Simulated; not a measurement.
# AlBH (quartet): from Hartree-Fock to the top rungs at distance B1–Al2 = 2.720 Å, 6-31G, part 2 of 2

Gaussian basis; 6-31G, core rule «outside noble gas», up to 6 orbitals frozen. Earlier steps stand in the parts before.

## Step 12: CASSCF and MRCISD+Q, 5 electrons in 5 orbitals

in.yaml reads:

```yaml
crystal:
  periodic: [false, false, false]
  atoms:
    - {symbol: B, position_ang: [0.000000, 0.000000, 0.511633]}
    - {symbol: Al, position_ang: [0.000000, 0.000000, -2.208367]}
    - {symbol: H, position_ang: [0.000000, 0.000000, 1.696733]}
basis:
  gaussian: {orbitals: 6-31G}
magnetization: {spin_polarized: false, initial_magnetization: 3}
correlation: {method: fic_mrcisd_q, electrons: outside_noble_gas, active_space: {window: {electrons: 5, orbitals: 5}}}
```

On the command line:

```bash
$ dft run in.yaml --threads 1 --pin off --events-out ev --progress --plain --max-ram 2393MiB
```

The log of the run, shortened:

```text
Functional definition: HF
  name "HF"
  cite "Fock, Z. Phys. 61, 126 (1930) doi:10.1007/BF01340294"
  parent pbe
[...]
296 factors; integrals over basis functions are off by at most 2.5e-4 eV
[...]
mean field -7264.55055475 eV, -266.9673087977 hartree, gradient 3.7e-6 eV, S^2 3.750000; 16 other end points of the search recorded, 0 dependent functions left out
reference -7264.55055475 eV, -266.9673087977 hartree; 11, 8 occupied and 13, 16 virtual orbitals, 296 factors
state -7265.08068727 eV, -266.9867908086 hartree
contracted CI cycle   1: correlation 0.00000000 eV, 0.0000000000 hartree, residual 7.40e0 eV
contracted CI cycle   2: correlation -1.50084289 eV, -0.0551549590 hartree, residual 1.81e0 eV
contracted CI cycle   3: correlation -1.64680124 eV, -0.0605188293 hartree, residual 9.81e-1 eV
[...]
contracted CI cycle  10: correlation -1.75688886 eV, -0.0645644746 hartree, residual 1.46e-2 eV
contracted CI cycle  11: correlation -1.75689547 eV, -0.0645647177 hartree, residual 4.93e-3 eV
contracted CI cycle  12: correlation -1.75689634 eV, -0.0645647495 hartree, residual 1.87e-3 eV
contracted CI cycle  13: correlation -1.75689649 eV, -0.0645647552 hartree, residual 8.88e-4 eV
contracted CI cycle  14: correlation -1.75689653 eV, -0.0645647566 hartree, residual 5.09e-4 eV
contracted CI cycle  15: correlation -1.75689654 eV, -0.0645647571 hartree, residual 3.30e-4 eV
contracted CI cycle  16: correlation -1.75689655 eV, -0.0645647573 hartree, residual 2.41e-4 eV
contracted CI cycle  17: correlation -1.75689655 eV, -0.0645647574 hartree, residual 1.22e-4 eV
contracted CI cycle  18: correlation -1.75689655 eV, -0.0645647575 hartree, residual 4.02e-5 eV
state -7265.08068727 eV, -266.9867908086 hartree; corrected -7267.18228580 eV, -267.0640231300 hartree
Total energy: -7267.18228580 eV, -267.0640231300 hartree
```

It took 1.6 s on 1 thread of Arm Neoverse V1, shared host.

From the report: 13 determinants; active occupations 1.94, 1.00, 1.00, 1.00, 0.06.

## Step 13: CASSCF and NEVPT2, 5 electrons in 5 orbitals

in.yaml: that of step 12 with these lines changed.

```diff
@@ -9,2 +9,2 @@
 magnetization: {spin_polarized: false, initial_magnetization: 3}
-correlation: {method: fic_mrcisd_q, electrons: outside_noble_gas, active_space: {window: {electrons: 5, orbitals: 5}}}
+correlation: {method: sc_nevpt2, electrons: outside_noble_gas, active_space: {window: {electrons: 5, orbitals: 5}}}
```

Same command.

The log of the run, shortened:

```text
Functional definition: HF
  name "HF"
  cite "Fock, Z. Phys. 61, 126 (1930) doi:10.1007/BF01340294"
  parent pbe
[...]
296 factors; integrals over basis functions are off by at most 2.5e-4 eV
[...]
mean field -7264.55055475 eV, -266.9673087977 hartree, gradient 3.7e-6 eV, S^2 3.750000; 16 other end points of the search recorded, 0 dependent functions left out
reference -7264.55055475 eV, -266.9673087977 hartree; 11, 8 occupied and 13, 16 virtual orbitals, 296 factors
state -7265.08068727 eV, -266.9867908086 hartree
state -7265.08068727 eV, -266.9867908086 hartree; corrected -7266.16829471 eV, -267.0267596449 hartree
Total energy: -7266.16829471 eV, -267.0267596449 hartree
```

Wall time 1.1 s (1 thread of Arm Neoverse V1, shared host).

From the report: 13 determinants; active occupations 1.94, 1.00, 1.00, 1.00, 0.06.

## Step 14: CASSCF and MRCISD+Q, 7 electrons in 9 orbitals

in.yaml: that of step 13 with these lines changed.

```diff
@@ -9,2 +9,2 @@
 magnetization: {spin_polarized: false, initial_magnetization: 3}
-correlation: {method: sc_nevpt2, electrons: outside_noble_gas, active_space: {window: {electrons: 5, orbitals: 5}}}
+correlation: {method: fic_mrcisd_q, electrons: outside_noble_gas, active_space: {window: {electrons: 7, orbitals: 9}, shells: [{species: Al, l: s, shell: 3}, {species: Al, l: p, shell: 3}, {species: B, l: s, shell: 2}, {species: B, l: p, shell: 2}, {species: H, l: s, shell: 1}]}}
```

The command is unchanged.

The log of the run, shortened:

```text
Functional definition: HF
  name "HF"
  cite "Fock, Z. Phys. 61, 126 (1930) doi:10.1007/BF01340294"
  parent pbe
[...]
489 factors; integrals over basis functions are off by at most 1.1e-7 eV
[...]
mean field -7264.55058928 eV, -266.9673100669 hartree, gradient 1.8e-6 eV, S^2 3.750000; 14 other end points of the search recorded, 0 dependent functions left out
reference -7264.55058928 eV, -266.9673100669 hartree; 11, 8 occupied and 13, 16 virtual orbitals, 489 factors
state -7266.58800526 eV, -267.0421837232 hartree
contracted CI cycle   1: correlation 0.00000000 eV, 0.0000000000 hartree, residual 4.79e0 eV
contracted CI cycle   2: correlation -0.60781200 eV, -0.0223366790 hartree, residual 1.18e0 eV
contracted CI cycle   3: correlation -0.64025402 eV, -0.0235289011 hartree, residual 2.78e-1 eV
contracted CI cycle   4: correlation -0.64198090 eV, -0.0235923629 hartree, residual 6.88e-2 eV
contracted CI cycle   5: correlation -0.64209560 eV, -0.0235965779 hartree, residual 1.70e-2 eV
contracted CI cycle   6: correlation -0.64210224 eV, -0.0235968222 hartree, residual 4.26e-3 eV
contracted CI cycle   7: correlation -0.64210269 eV, -0.0235968385 hartree, residual 1.06e-3 eV
state -7266.58800526 eV, -267.0421837232 hartree; corrected -7267.24426492 eV, -267.0663008206 hartree
Total energy: -7267.24426492 eV, -267.0663008206 hartree
Checks for a lower state left out: starts, orbital_swaps
```

It took 4.3 s on 1 thread of Arm Neoverse V1, shared host; peak memory 0.31 GiB.

From the report: 1,184 determinants; active occupations 1.97, 1.90, 1.02, 0.93, 0.93, 0.10, 0.10, 0.05, 0.02.

## Step 15: CASSCF and NEVPT2, 7 electrons in 9 orbitals

in.yaml reads:

```yaml
crystal:
  periodic: [false, false, false]
  atoms:
    - {symbol: B, position_ang: [0.000000, 0.000000, 0.511633]}
    - {symbol: Al, position_ang: [0.000000, 0.000000, -2.208367]}
    - {symbol: H, position_ang: [0.000000, 0.000000, 1.696733]}
basis:
  gaussian: {orbitals: 6-31G}
magnetization: {spin_polarized: false, initial_magnetization: 3}
correlation: {method: sc_nevpt2, electrons: outside_noble_gas, active_space: {window: {electrons: 7, orbitals: 9}, shells: [{species: Al, l: s, shell: 3}, {species: Al, l: p, shell: 3}, {species: B, l: s, shell: 2}, {species: B, l: p, shell: 2}, {species: H, l: s, shell: 1}]}}
```

Same command.

The log of the run, shortened:

```text
Functional definition: HF
  name "HF"
  cite "Fock, Z. Phys. 61, 126 (1930) doi:10.1007/BF01340294"
  parent pbe
[...]
489 factors; integrals over basis functions are off by at most 1.1e-7 eV
[...]
mean field -7264.55058928 eV, -266.9673100669 hartree, gradient 1.8e-6 eV, S^2 3.750000; 14 other end points of the search recorded, 0 dependent functions left out
reference -7264.55058928 eV, -266.9673100669 hartree; 11, 8 occupied and 13, 16 virtual orbitals, 489 factors
state -7266.58800526 eV, -267.0421837232 hartree
state -7266.58800526 eV, -267.0421837232 hartree; corrected -7267.04272322 eV, -267.0588942998 hartree
Total energy: -7267.04272322 eV, -267.0588942998 hartree
Checks for a lower state left out: starts, orbital_swaps
```

Wall time 2.9 s (1 thread of Arm Neoverse V1, shared host).

From the report: 1,184 determinants; active occupations 1.97, 1.90, 1.02, 0.93, 0.93, 0.10, 0.10, 0.05, 0.02.

## Step 16: Full CI

in.yaml reads:

```yaml
crystal:
  periodic: [false, false, false]
  atoms:
    - {symbol: B, position_ang: [0.000000, 0.000000, 0.511633]}
    - {symbol: Al, position_ang: [0.000000, 0.000000, -2.208367]}
    - {symbol: H, position_ang: [0.000000, 0.000000, 1.696733]}
basis:
  gaussian: {orbitals: 6-31G}
magnetization: {spin_polarized: false, initial_magnetization: 3}
correlation: {method: fci, electrons: outside_noble_gas}
```

Same command.

The log of the run, shortened:

```text
Functional definition: HF
  name "HF"
  cite "Fock, Z. Phys. 61, 126 (1930) doi:10.1007/BF01340294"
  parent pbe
[...]
489 factors; integrals over basis functions are off by at most 1.1e-7 eV
[...]
mean field -7264.55058928 eV, -266.9673100669 hartree, gradient 1.8e-6 eV, S^2 3.750000; 14 other end points of the search recorded, 0 dependent functions left out
[...]
determinant -7264.55058928 eV, -266.9673100669 hartree, with singles and doubles -7267.03684743 eV, -267.0586783686 hartree
determinant -7264.35331306 eV, -266.9600602995 hartree, with singles and doubles -7267.07062355 eV, -267.0599196180 hartree
determinant -7263.99763037 eV, -266.9469892018 hartree, with singles and doubles -7266.02858065 eV, -267.0216252479 hartree
determinant -7264.55058928 eV, -266.9673100669 hartree, with singles and doubles -7267.07378110 eV, -267.0600356558 hartree
determinant -7264.35331306 eV, -266.9600602995 hartree, with singles and doubles -7267.07309016 eV, -267.0600102645 hartree
6 core orbitals not correlated: weight in the atoms' cores, before any rotation towards them, 1.000 or more for the frozen orbitals, at most 0.000 for the correlated occupied ones
reference -7264.55058928 eV, -266.9673100669 hartree; 5, 2 occupied and 13, 16 virtual orbitals, 489 factors
state -7267.25476882 eV, -267.0666868320 hartree
Total energy: -7267.25476882 eV, -267.0666868320 hartree
```

Wall time 8.5 s (1 thread of Arm Neoverse V1, shared host).

From the report: 331,072 determinants, symmetry A2.

## Step 17: How many determinants matter

Natural occupations of the FCI state about the gap (report; correlated orbitals 1 to 10): 1.961, 1.883, 1.011, 0.924, 0.924, 0.097, 0.097, 0.053, 0.020, 0.007. The count of effectively unpaired electrons, Σ n²(2 − n)², is 3.11; a single determinant of this spin has 3.

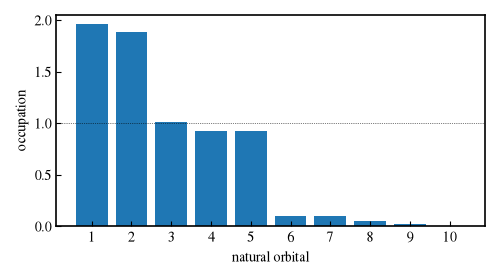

Natural occupations of the FCI state.

## Step 18: The ladder

The yardstick is full CI for this spin, exact in this basis with these frozen cores. Rows without a time come out of other runs: HF, MP2 and CCSD of CCSD(T), CCSDT of CCSDT(Q), CASSCF and MRCISD of the multireference runs. The times of RCCSD(T), UCCSD(T) include forces.

Differences are taken before rounding.

```tsv
method	energy from the lowest RHF (kJ/mol)	from FCI (kJ/mol)	time
RMP2	-153.8	+107.2	
UMP2	-157.3	+103.6	
CISD	-220.9	+40.0	1.1 s
RCCSD	-243.4	+17.5	
UCCSD	-244.0	+16.9	
RCCSD(T)	-255.0	+5.9	2.2 s
UCCSD(T)	-255.3	+5.7	1.8 s
BCCD(T)	-253.3	+7.7	2.1 s
RCCSDT	-258.8	+2.1	
UCCSDT	-258.8	+2.1	
CISDTQ	-259.6	+1.4	6.5 s
RCCSDT(Q)	-260.3	+0.6	4.2 s
UCCSDT(Q)	-260.4	+0.6	3.7 s
RCCSDTQ	-260.8	+0.1	19 s
UCCSDTQ	-260.8	+0.1	19 s
CASSCF pair	-51.2	+209.8	
NEVPT2 pair	-156.1	+104.8	1.1 s
MRCISD pair	-220.7	+40.3	
MRCISD+Q pair	-253.9	+7.0	1.6 s
CASSCF valence	-196.6	+64.3	
NEVPT2 valence	-240.5	+20.5	2.9 s
MRCISD valence	-258.5	+2.4	
MRCISD+Q valence	-259.9	+1.0	4.3 s
FCI	-260.9	0	8.5 s
```

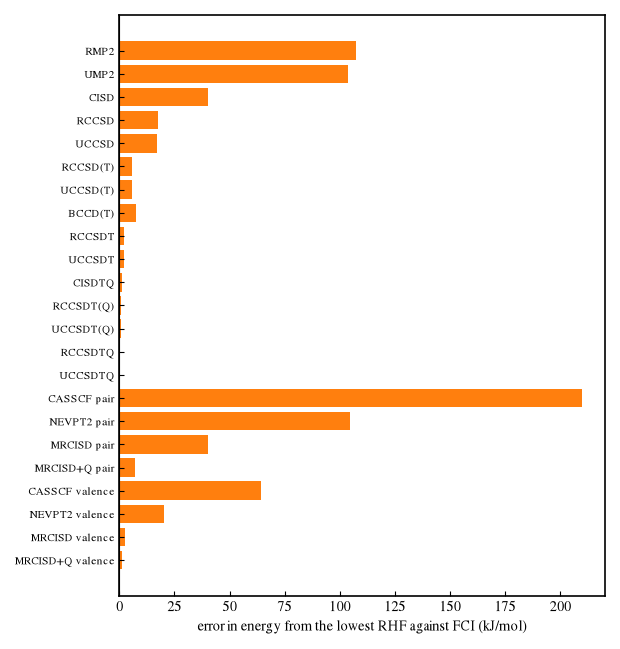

Deviations from FCI, method by method.

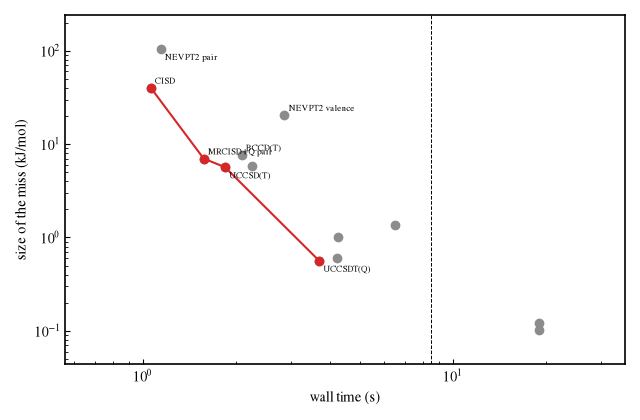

Accuracy for the time spent; red marks the levels that beat every quicker one drawn (of those quicker than the yardstick), and the dashed line is the time of FCI. Only those levels and the largest misses are named. Times are from a shared host.

Left out of the table: RHF, UHF (another determinant or state than the rows shown).

## Step 19: Results

This closing draws on all 2 parts.

| quantity | value |
| --- | --- |
| FCI below the RHF energy | -2.7042 eV |
| RMP2 from FCI | +107.2 kJ/mol |
| UMP2 from FCI | +103.6 kJ/mol |
| RCCSD from FCI | +17.5 kJ/mol |
| RCCSD(T) from FCI | +5.9 kJ/mol |
| UCCSD(T) from FCI | +5.7 kJ/mol |
| RCCSDT(Q) from FCI | +0.6 kJ/mol |
| UCCSDT(Q) from FCI | +0.6 kJ/mol |
| NEVPT2 pair from FCI | +104.8 kJ/mol |
| MRCISD+Q pair from FCI | +7.0 kJ/mol |
| NEVPT2 valence from FCI | +20.5 kJ/mol |
| levels within 1 kcal/mol (43 meV) | RCCSDT, UCCSDT, CISDTQ, RCCSDT(Q), UCCSDT(Q), RCCSDTQ, UCCSDTQ, MRCISD valence, MRCISD+Q valence |
| T1 diagnostic | 0.086 |
| effectively unpaired electrons | 3.11 |

RCCSD(T) misses by +5.9 kJ/mol, 2.3 % of the correlation energy. The occupations are near whole numbers, but T1 = 0.086 shows that the orbitals relax strongly. Of the multireference levels listed MRCISD+Q valence comes nearest in total energy (+1.0 kJ/mol), which doesn't show that its space is the better one. Coupled cluster took another determinant than the lowest Hartree-Fock one. These misses are within one basis, not against nature; the frozen cores of restricted and unrestricted runs differ, which can shift their rows.

For cost: UCCSDT(Q) gets within 0.6 kJ/mol in 3.7 s, where FCI took 8.5 s; the quickest level in the cost chart, CISD, takes 1.1 s and misses by 40.0 kJ/mol.
